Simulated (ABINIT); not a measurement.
# BiTeI (P3m1): one start, several treatments of the self-energy

How much does the gap of BiTeI (P3m1) depend on the approximation to the self-energy?

Main program and level: ABINIT 10.8.3; LDA and many-body steps on it, plane waves.

**Experimental background.**

- Gap 0.38 eV: experimental band gap quoted from earlier work; bulk crystal (quoted in “Infrared and Raman spectroscopy measurements of a transition in the crystal structure and a closing of the energy gap of BiTeI under pressure”, 2013, arxiv:1305.5485).

## (1) The structure

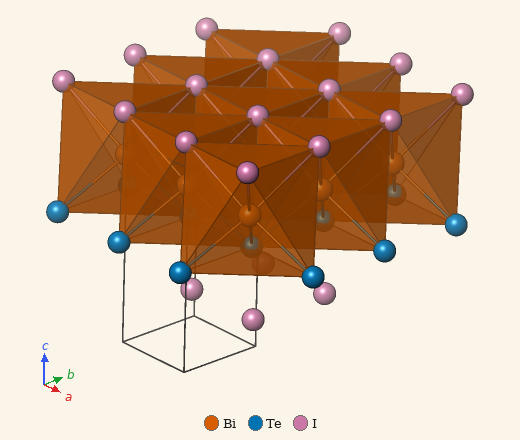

The starting structure, seen slightly off an axis (bismuth orange, tellurium blue, iodine pink). 2×2×1 cells are drawn. Bonds to atoms that aren't drawn are left out. Some periodic images of atoms are drawn too.

Coordinates:

```cif
data_structure
_symmetry_space_group_name_H-M 'P3m1'
_symmetry_Int_Tables_number 156
_cell_length_a 4.3390
_cell_length_b 4.3390
_cell_length_c 6.8540
_cell_angle_alpha 90.000
_cell_angle_beta 90.000
_cell_angle_gamma 120.000
_cell_volume 111.75
loop_
_atom_site_label
_atom_site_type_symbol
_atom_site_symmetry_multiplicity
_atom_site_Wyckoff_symbol
_atom_site_fract_x
_atom_site_fract_y
_atom_site_fract_z
_atom_site_occupancy
Bi1 Bi 1 a 0.00000 0.00000 0.92105 1
Te1 Te 1 c 0.66667 0.33333 0.67495 1
I1 I 1 b 0.33333 0.66667 0.22330 1
```

 The runs that relaxed it are not among those shown. Spin-orbit coupling is left out unless a step names it.

## (2) Empty states on the mesh, 3×3×2 mesh, 281 bands

This step: ABINIT 10.8.3; DFT, LDA, plane waves, norm-conserving pseudopotentials.

The sums over transitions need many empty states on a uniform mesh; this step solves for them.

run.abi

```
acell 3*1.0 Angstrom
rprim 
  4.339000001720 -0.000000000399 0.000000000000
  -2.169500000514 3.757684228710 0.000000000000
  0.000000000000 0.000000000000 6.854000000000
ntypat 3
znucl 83 52 53
natom 3
typat 1 2 3
xred 
  -0.000000000000 -0.000000000000 0.921045105949
  0.666666666667 0.333333333333 0.674954292903
  0.333333333333 0.666666666667 0.223300591148
pp_dirpath "pseudos"
pseudos "Bi.upf, Te.upf, I.upf"
ecut 34
ngkpt 3 3 2
nshiftk 1
shiftk 0 0 0
kptopt 1
chksymbreak 0
iscf -2
irdden 1
istwfk *1
nband 281
nbdbuf 24
tolwfr 1e-09
nstep 60
prtvol 0
indata_prefix "in"
outdata_prefix "out"
tmpdata_prefix "tmp"
```

Command:

```sh
OMP_NUM_THREADS=1 mpirun -n 8 abinit run.abi > log
```

Numbers of over 12 decimals in the logs are rounded to 6 here.

Log:

```text
.Version 10.8.3 of ABINIT. v10.8.2 released Aug 2026.

 Symmetries : space group P3 m 1 (#156); Bravais hP (primitive hexag.)
[... echo of the input left out ...]
== DATASET  1 ==================================================================
-   mpi_nproc: 8, omp_nthreads: 1 (-1 if OMP is not activated)
-    --> not optimal distribution: autoparal keyword recommended in input file <--

--- !DatasetInfo
iteration_state: {dtset: 1, }
dimensions: {natom: 3, nkpt: 6, mband: 281, nsppol: 1, nspinor: 1, nspden: 1, mpw: 7173, }
cutoff_energies: {ecut:  34.0, pawecutdg:  -1.0, }
[...]
3.38599    3.42529    3.42529    3.43597    3.43597    3.43771    3.45650    3.45702
   3.46637    3.46637    3.48712    3.51473    3.51881    3.51911    3.53813    3.55183
   3.57625
 prteigrs : prtvol=0 or 1, do not print more k-points.

== END DATASET(S) ==============================================================
================================================================================

 -outvars: echo values of variables after computation  --------
            nband         281
             nkpt           6
          spgroup         156
 [... the other variables as echoed above ...]

 Calculation completed.
```

Run time: 1.9 min. Hardware: 8 MPI ranks of Arm Neoverse V1, shared host; peak memory 0.9 GiB; 15 min of CPU time.

This step gave:

```yaml
gap: 1.118 eV
k_of_the_valence_top: 0, 0, 0.5
k_of_the_conduction_bottom: 0, 0, 0.5
least_direct_gap: 1.118 eV
k_points_computed: 6
lowest_point_of_the_top_converged_band_above_the_valence_top: 87.8743 eV
```

On this mesh the gap is 1.118 eV.

The density comes from a self-consistent run that is not shown.

## (3) Screening, 3×3×2 mesh, 257 bands, screening to 152.4 eV

The RPA dielectric matrix is built and inverted for each q.

This step: RPA screening on LDA, plane waves, norm-conserving pseudopotentials.

run.abi: that of step 2 with these lines changed.

```diff
@@ -21,10 +21,11 @@
 chksymbreak 0
-iscf -2
-irdden 1
 istwfk *1
-nband 281
-nbdbuf 24
-tolwfr 1e-09
-nstep 60
-prtvol 0
+occopt 1
+irdwfk 1
+optdriver 3
+nband 257
+ecuteps 5.6
+inclvkb 2
+awtr 1
+symchi 1
 indata_prefix "in"
```

Log:

```text
.Version 10.8.3 of ABINIT. v10.8.2 released Aug 2026.

 Symmetries : space group P3 m 1 (#156); Bravais hP (primitive hexag.)
[... echo of the input left out ...]
== DATASET  1 ==================================================================
-   mpi_nproc: 8, omp_nthreads: 1 (-1 if OMP is not activated)

--- !DatasetInfo
iteration_state: {dtset: 1, }
dimensions: {natom: 3, nkpt: 6, mband: 257, nsppol: 1, nspinor: 1, nspden: 1, mpw: 7173, }
cutoff_energies: {ecut:  34.0, pawecutdg:  -1.0, }
electrons: {nelect:   3.80000000E+01, charge:   0.00000000E+00, occopt:   1.00000000E+00, tsmear:   1.00000000E-02, }

 SCREENING: Calculation of the susceptibility and dielectric matrices

 Based on a program developped by R.W. Godby, V. Olevano, G. Onida, and L. Reining.
 Incorporated in ABINIT by V. Olevano, G.-M. Rignanese, and M. Torrent.
.Using double precision arithmetic ; gwpc =  8

[... cell and pseudopotentials left out ...]
--------------------------------------------------------------------------------

 ==== K-mesh for the wavefunctions ====
 Number of points in the irreducible wedge :     6
[... list of points left out ...]
 Together with  6 symmetry operations and time-reversal symmetry
 yields    18 points in the full Brillouin Zone.

 ==== Q-mesh for the screening function ====
 Number of points in the irreducible wedge :     6
[... list of points left out ...]
 Together with  6 symmetry operations and time-reversal symmetry
 yields    18 points in the full Brillouin Zone.

 setmesh: FFT mesh size selected  =    27x   27x   48
          total number of points  =        34992

 vcoul_init : cutoff-mode = AUXILIARY_FUNCTION
 q-points for optical limit:   1
     1)      0.000010    0.000020    0.000030

- screening: taking advantage of time-reversal symmetry
- Maximum band index for partially occupied states nbvw = 19
- Remaining bands to be divided among processors   nbcw = 238
- Number of bands treated by each node ~29

 Number of electrons calculated from density =   38.0000; Expected =   38.0000
 average of density, n =  0.050389
 r_s =    1.6795
 omega_plasma =   21.6532 [eV]

 calculating chi0 at frequencies [eV] :
  1    0.000000E+00    0.000000E+00
  2    0.000000E+00    2.165320E+01

--------------------------------------------------------------------------------
  q-point number  1        q = ( 0.000000, 0.000000, 0.000000) [r.l.u.]
--------------------------------------------------------------------------------
[... chi0 elements left out ...]
 For q-point:  0.000010 0.000020 0.000030
  dielectric constant =  15.6301
  dielectric constant without local fields =  18.9581

  Average fulfillment of the sum rule on Im[epsilon] for q-point    1 :    107.78  [%]
[... wings left out ...]
  q-point number  2        q = ( 0.333333, 0.000000, 0.000000) [r.l.u.]
--------------------------------------------------------------------------------
[... chi0 elements left out ...]
  Average fulfillment of the sum rule on Im[epsilon] for q-point    2 :    116.30  [%]

 [... 4 further q-points ...]
```

The job ended after 56 s (8 MPI ranks; peak memory 2.3 GiB).

This step gave:

* ε∞ with local fields, on this mesh, along the program's q direction: 15.63
* the same without local fields: 18.96
* plasma frequency: 21.65 eV
* plane waves in the screening matrix: 487

Local fields lower ε∞ by 18 %. On a Γ-centred mesh this coarse the value itself is usually too large, while a short band sum pulls it down.

## (4) G0W0, Godby-Needs plasmon pole

The self-energy is evaluated for the states that the input lists, and the levels follow from it, in one-shot runs by the linearised quasiparticle equation.

This step: G0W0 on LDA, plane waves, norm-conserving pseudopotentials.

run.abi: that of step 3 with these lines changed.

```diff
@@ -24,8 +24,17 @@
 irdwfk 1
-optdriver 3
+optdriver 4
 nband 257
+gwcalctyp 0
+ecutsigx 34
+symsigma 1
+nkptgw 2
+kptgw 
+  0.0000000000 0.0000000000 0.5000000000
+  0.0000000000 0.0000000000 0.0000000000
+bdgw 
+  17 22
+  17 22
 ecuteps 5.6
-inclvkb 2
-awtr 1
-symchi 1
+irdscr 1
+ppmodel 1
 indata_prefix "in"
```

Log:

```text
.Version 10.8.3 of ABINIT. v10.8.2 released Aug 2026.

 Symmetries : space group P3 m 1 (#156); Bravais hP (primitive hexag.)
[... echo of the input left out ...]
== DATASET  1 ==================================================================
-   mpi_nproc: 8, omp_nthreads: 1 (-1 if OMP is not activated)

--- !DatasetInfo
iteration_state: {dtset: 1, }
dimensions: {natom: 3, nkpt: 6, mband: 257, nsppol: 1, nspinor: 1, nspden: 1, mpw: 7173, }
cutoff_energies: {ecut:  34.0, pawecutdg:  -1.0, }
electrons: {nelect:   3.80000000E+01, charge:   0.00000000E+00, occopt:   1.00000000E+00, tsmear:   1.00000000E-02, }

 SIGMA: Calculation of the GW corrections

 Based on a program developped by R.W. Godby, V. Olevano, G. Onida, and L. Reining.
 Incorporated in ABINIT by V. Olevano, G.-M. Rignanese, and M. Torrent.
.Using double precision arithmetic ; gwpc =  8

[... cell and pseudopotentials left out ...]
--------------------------------------------------------------------------------

 ==== K-mesh for the wavefunctions ====
 Number of points in the irreducible wedge :     6
[... list of points left out ...]
 Together with  6 symmetry operations and time-reversal symmetry
 yields    18 points in the full Brillouin Zone.

 ==== Q-mesh for screening function ====
 Number of points in the irreducible wedge :     6
[... list of points left out ...]
 Together with  6 symmetry operations and time-reversal symmetry
 yields    18 points in the full Brillouin Zone.

 vcoul_init : cutoff-mode = AUXILIARY_FUNCTION
 q-points for optical limit:   1
     1)      0.000010    0.000020    0.000030
 setmesh: FFT mesh size selected  =    40x   40x   72
          total number of points  =       115200

 Number of electrons calculated from density =   38.0000; Expected =   38.0000
 average of density, n =  0.050389
 r_s =    1.6795
 omega_plasma =   21.6532 [eV]

 === KS Band Gaps ===
  >>>> For spin  1
   Minimum direct gap =   1.1181 [eV], located at k-point      :   0.0000  0.0000  0.5000
   Fundamental gap    =   1.1181 [eV], Top of valence bands at :   0.0000  0.0000  0.5000
                                       Bottom of conduction at :   0.0000  0.0000  0.5000
 SIGMA fundamental parameters:
 PLASMON POLE MODEL  1
 number of plane-waves for SigmaX                 7173
 number of plane-waves for SigmaC and W            487
 number of plane-waves for wavefunctions          7173
 number of bands                                   257
 number of independent spin polarizations            1
 number of spinorial components                      1
 number of k-points in IBZ                           6
 number of q-points in IBZ                           6
 number of symmetry operations                       6
 number of k-points in BZ                           18
 number of q-points in BZ                           18
 number of frequencies for dSigma/dE                 9
 frequency step for dSigma/dE [eV]                0.25
 number of omega for Sigma on real axis              0
 max omega for Sigma on real axis  [eV]           0.00
 zcut for avoiding poles [eV]                     0.10

 EPSILON^-1 parameters (SCR file):
 dimension of the eps^-1 matrix on file            487
 dimension of the eps^-1 matrix used               487
 number of plane-waves for wavefunctions          7173
 number of bands                                   257
 number of q-points in IBZ                           6
 number of frequencies                               2
 number of real frequencies                          1
 number of imag frequencies                          1

 matrix elements of self-energy operator (all in [eV])

 Perturbative Calculation

--- !SelfEnergy_ee
iteration_state: {dtset: 1, }
kpoint     : [   0.000,    0.000,    0.500, ]
spin       : 1
KS_gap     :    1.118
QP_gap     :    1.578
Delta_QP_KS:    0.460
data: !SigmaeeData |
     Band     E0 <VxcDFT>   SigX SigC(E0)      Z dSigC/dE  Sig(E)    E-E0       E
       17   2.320 -11.982 -14.297   1.540   0.778  -0.285 -12.586  -0.604   1.716
       18   2.320 -11.982 -14.297   1.540   0.778  -0.285 -12.586  -0.604   1.716
       19   2.933 -12.013 -13.441   0.835   0.783  -0.276 -12.478  -0.465   2.467
       20   4.051 -10.935  -7.905  -3.037   0.794  -0.260 -10.940  -0.005   4.045
       21   4.757 -11.357  -8.547  -2.901   0.789  -0.267 -11.429  -0.071   4.685
       22   4.757 -11.357  -8.547  -2.901   0.789  -0.267 -11.429  -0.071   4.685

--- !SelfEnergy_ee
iteration_state: {dtset: 1, }
kpoint     : [   0.000,    0.000,    0.000, ]
spin       : 1
KS_gap     :    2.321
QP_gap     :    2.951
Delta_QP_KS:    0.630
data: !SigmaeeData |
     Band     E0 <VxcDFT>   SigX SigC(E0)      Z dSigC/dE  Sig(E)    E-E0       E
[...]
20   4.503 -10.960  -7.843  -3.080   0.789  -0.268 -10.931   0.029   4.533
       21   5.048 -11.603  -8.733  -2.966   0.787  -0.271 -11.679  -0.076   4.972
       22   5.048 -11.603  -8.733  -2.966   0.787  -0.271 -11.679  -0.076   4.972

== END DATASET(S) ==============================================================
================================================================================

 -outvars: echo values of variables after computation  --------
           etotal      0.0000000000E+00
            nband         257
             nkpt           6
          spgroup         156
 [... the other variables as echoed above ...]

 Calculation completed.
```

The job ended after 31 s (8 MPI ranks; peak memory 2.4 GiB).

This step gave:

| Quantity | Value |
| --- | --- |
| G0W0 gap on the points computed | 1.578 eV |
| starting gap on the mesh | 1.118 eV |
| k of the valence top | 0, 0, 0.5 |
| k of the conduction bottom | 0, 0, 0.5 |
| Z at the valence top | 0.783 |
| Z at the conduction bottom | 0.794 |
| least direct G0W0 gap on the computed points | 1.578 eV |

The gap on the mesh goes from 1.12 eV to 1.58 eV, a correction of +0.46 eV.

## (5) G0W0, Hybertsen-Louie plasmon pole

run.abi: that of step 4 with these lines changed.

```diff
@@ -38,3 +38,3 @@
 irdscr 1
-ppmodel 1
+ppmodel 2
 indata_prefix "in"
```

Log:

```text
.Version 10.8.3 of ABINIT. v10.8.2 released Aug 2026.

 Symmetries : space group P3 m 1 (#156); Bravais hP (primitive hexag.)
[... echo of the input left out ...]
== DATASET  1 ==================================================================
-   mpi_nproc: 8, omp_nthreads: 1 (-1 if OMP is not activated)

--- !DatasetInfo
iteration_state: {dtset: 1, }
dimensions: {natom: 3, nkpt: 6, mband: 257, nsppol: 1, nspinor: 1, nspden: 1, mpw: 7173, }
cutoff_energies: {ecut:  34.0, pawecutdg:  -1.0, }
electrons: {nelect:   3.80000000E+01, charge:   0.00000000E+00, occopt:   1.00000000E+00, tsmear:   1.00000000E-02, }

 SIGMA: Calculation of the GW corrections

 Based on a program developped by R.W. Godby, V. Olevano, G. Onida, and L. Reining.
 Incorporated in ABINIT by V. Olevano, G.-M. Rignanese, and M. Torrent.
.Using double precision arithmetic ; gwpc =  8

[... cell and pseudopotentials left out ...]
--------------------------------------------------------------------------------

 ==== K-mesh for the wavefunctions ====
 Number of points in the irreducible wedge :     6
[... list of points left out ...]
 Together with  6 symmetry operations and time-reversal symmetry
 yields    18 points in the full Brillouin Zone.

 ==== Q-mesh for screening function ====
 Number of points in the irreducible wedge :     6
[... list of points left out ...]
 Together with  6 symmetry operations and time-reversal symmetry
 yields    18 points in the full Brillouin Zone.

 vcoul_init : cutoff-mode = AUXILIARY_FUNCTION
 q-points for optical limit:   1
     1)      0.000010    0.000020    0.000030
 setmesh: FFT mesh size selected  =    40x   40x   72
          total number of points  =       115200

 Number of electrons calculated from density =   38.0000; Expected =   38.0000
[...]
number of omega for Sigma on real axis              0
 max omega for Sigma on real axis  [eV]           0.00
 zcut for avoiding poles [eV]                     0.10

 EPSILON^-1 parameters (SCR file):
 dimension of the eps^-1 matrix on file            487
 dimension of the eps^-1 matrix used               487
 number of plane-waves for wavefunctions          7173
 number of bands                                   257
 number of q-points in IBZ                           6
 number of frequencies                               2
 number of real frequencies                          1
 number of imag frequencies                          1

 matrix elements of self-energy operator (all in [eV])

 Perturbative Calculation

--- !SelfEnergy_ee
iteration_state: {dtset: 1, }
kpoint     : [   0.000,    0.000,    0.500, ]
spin       : 1
KS_gap     :    1.118
QP_gap     :    1.610
Delta_QP_KS:    0.492
data: !SigmaeeData |
     Band     E0 <VxcDFT>   SigX SigC(E0)      Z dSigC/dE  Sig(E)    E-E0       E
       17   2.320 -11.982 -14.297   1.179   0.827  -0.209 -12.922  -0.940   1.379
       18   2.320 -11.982 -14.297   1.179   0.827  -0.209 -12.922  -0.940   1.379
       19   2.933 -12.013 -13.441   0.506   0.832  -0.203 -12.780  -0.767   2.165
[...]
--- !SelfEnergy_ee
iteration_state: {dtset: 1, }
kpoint     : [   0.000,    0.000,    0.000, ]
spin       : 1
KS_gap     :    2.321
QP_gap     :    2.973
Delta_QP_KS:    0.653
data: !SigmaeeData |
     Band     E0 <VxcDFT>   SigX SigC(E0)      Z dSigC/dE  Sig(E)    E-E0       E
[...]
21   5.048 -11.603  -8.733  -3.220   0.832  -0.202 -11.894  -0.291   4.757
       22   5.048 -11.603  -8.733  -3.220   0.832  -0.202 -11.894  -0.291   4.757

== END DATASET(S) ==============================================================
================================================================================

 -outvars: echo values of variables after computation  --------
           etotal      0.0000000000E+00
            nband         257
             nkpt           6
          spgroup         156
 [... the other variables as echoed above ...]

 Calculation completed.
```

Elapsed: 30 s, on 8 MPI ranks; peak memory 2.2 GiB.

This step gave:

| Property | Result |
| --- | --- |
| G0W0 gap on the points computed | 1.611 eV |
| starting gap on the mesh | 1.118 eV |
| k of the valence top | 0, 0, 0.5 |
| k of the conduction bottom | 0, 0, 0.5 |
| Z at the valence top | 0.832 |
| Z at the conduction bottom | 0.835 |
| least direct G0W0 gap on the computed points | 1.611 eV |

Against G0W0 in ABINIT (3×3×2 mesh, 257 bands, screening to 152.4 eV, Godby-Needs plasmon pole), the gap moves by +0.033 eV.

## (6) G0W0, von der Linden-Horsch plasmon pole

run.abi: that of step 5 with these lines changed.

```diff
@@ -38,3 +38,3 @@
 irdscr 1
-ppmodel 2
+ppmodel 3
 indata_prefix "in"
```

Log:

```text
.Version 10.8.3 of ABINIT. v10.8.2 released Aug 2026.

 Symmetries : space group P3 m 1 (#156); Bravais hP (primitive hexag.)
[... echo of the input left out ...]
== DATASET  1 ==================================================================
-   mpi_nproc: 8, omp_nthreads: 1 (-1 if OMP is not activated)

--- !DatasetInfo
iteration_state: {dtset: 1, }
dimensions: {natom: 3, nkpt: 6, mband: 257, nsppol: 1, nspinor: 1, nspden: 1, mpw: 7173, }
cutoff_energies: {ecut:  34.0, pawecutdg:  -1.0, }
[...]
Band     E0 <VxcDFT>   SigX SigC(E0)      Z dSigC/dE  Sig(E)    E-E0       E
[...]
21   5.048 -11.603  -8.733  -3.321   0.840  -0.191 -11.982  -0.379   4.669
       22   5.048 -11.603  -8.733  -3.321   0.840  -0.191 -11.982  -0.379   4.669

== END DATASET(S) ==============================================================
================================================================================

 -outvars: echo values of variables after computation  --------
           etotal      0.0000000000E+00
            nband         257
             nkpt           6
          spgroup         156
 [... the other variables as echoed above ...]

 Calculation completed.
```

Wall time 16 s (8 MPI ranks); peak memory 2 GiB; 2.1 min of CPU time.

Numbers from this step:

| Property | Result |
| --- | --- |
| G0W0 gap on the points computed | 1.644 eV |
| starting gap on the mesh | 1.118 eV |
| k of the valence top | 0, 0, 0.5 |
| k of the conduction bottom | 0, 0, 0.5 |
| least direct G0W0 gap on the computed points | 1.644 eV |

Against G0W0 in ABINIT (3×3×2 mesh, 257 bands, screening to 152.4 eV, Godby-Needs plasmon pole), the gap moves by +0.066 eV.

(Continued in part 2 of 2.)

[Paths, hosts, dates, memory and timing lines, banners, echoed tables and standing remarks are left out of the program output.]

[Logs are printed without paths, hosts, clocks, repeated set-up lines and the standing remarks that a program may print on its own settings, such as how far it seeks lower states.]

[Runs of the session that timed out or met a known fault of the program may be left out.]

[Hosts, paths, dates, database ids (printed as entryN), source tags and the programs' standing remarks are cut or masked in the printed files.]

[G0W0 gaps are taken among the corrected bands and points alone; a level outside them can change the order at an edge.]

[Where the unnamed code stands beside ABINIT at settings called matched, ABINIT's density can come from a denser mesh and the files from another edition; pairs whose starting gaps differed by over 0.03 eV were left out, so agreement reads better than it is.]
